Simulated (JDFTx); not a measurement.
InSe

```yaml
crystal:
  lattice:
    - [-2.00000, 3.46410, 0.00000]
    - [4.00000, 0.00000, 0.00000]
    - [0.00000, 0.00000, -25.32000]
  atoms:
    - { symbol: In, position: [0.33333, 0.66667, 0.77807] }
    - { symbol: In, position: [0.66667, 0.33333, 0.44473] }
    - { symbol: In, position: [0.00000, 0.00000, 0.11140] }
    - { symbol: In, position: [0.33333, 0.66667, 0.66667] }
    - { symbol: In, position: [0.66667, 0.33333, 0.33333] }
    - { symbol: In, position: [0.00000, 0.00000, 0.00000] }
    - { symbol: Se, position: [0.00000, 0.00000, 0.82810] }
    - { symbol: Se, position: [0.33333, 0.66667, 0.49477] }
    - { symbol: Se, position: [0.66667, 0.33333, 0.16143] }
    - { symbol: Se, position: [0.66667, 0.33333, 0.94983] }
    - { symbol: Se, position: [0.00000, 0.00000, 0.61650] }
    - { symbol: Se, position: [0.33333, 0.66667, 0.28317] }
```

Space group R3m.

Computed with Kohn-Sham DFT of a periodic cell, LDA, PseudoDojo-SR-LDA-0.4.1-standard (JDFTx).

What can the converged valence pseudo-density and electron localisation function tell about the bonding?

In–In (2.82 Å): ρ is about 0.3 e/Å³ halfway; the ELF reaches about 0.55 near the midpoint.

Does the calculation give a band gap?

It is gapped, with a Kohn–Sham gap of 1.4 eV on the k-point mesh, an upper bound to the gap of this method.

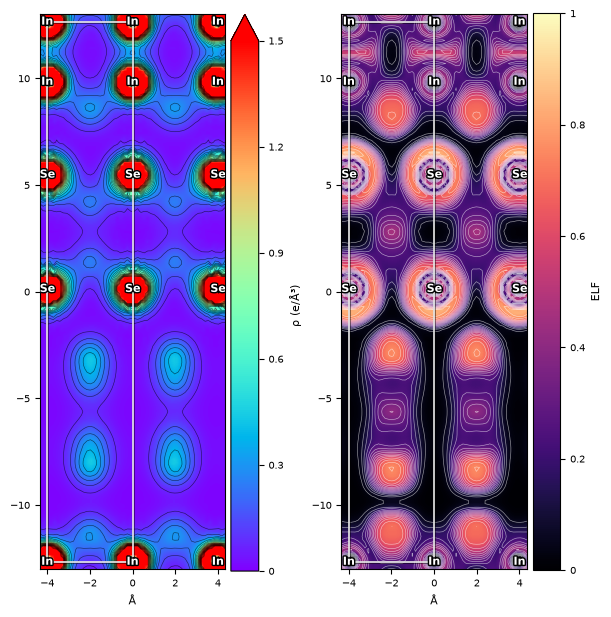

Computed valence pseudo-density and electron localisation function on the (010) plane of the conventional cell, in this order. 

Core electrons are replaced by pseudopotentials, and the valence fields are smoothed inside the atomic spheres.

The LDA single point behind this (4 atoms in its input) took 13 min of wall time on one thread of Intel Xeon Platinum 8259CL (Skylake/Cascade Lake). The command was `jdftx -c 1 -i InSe.in -o InSe.out`. The host was shared with other jobs, which can slow a run.
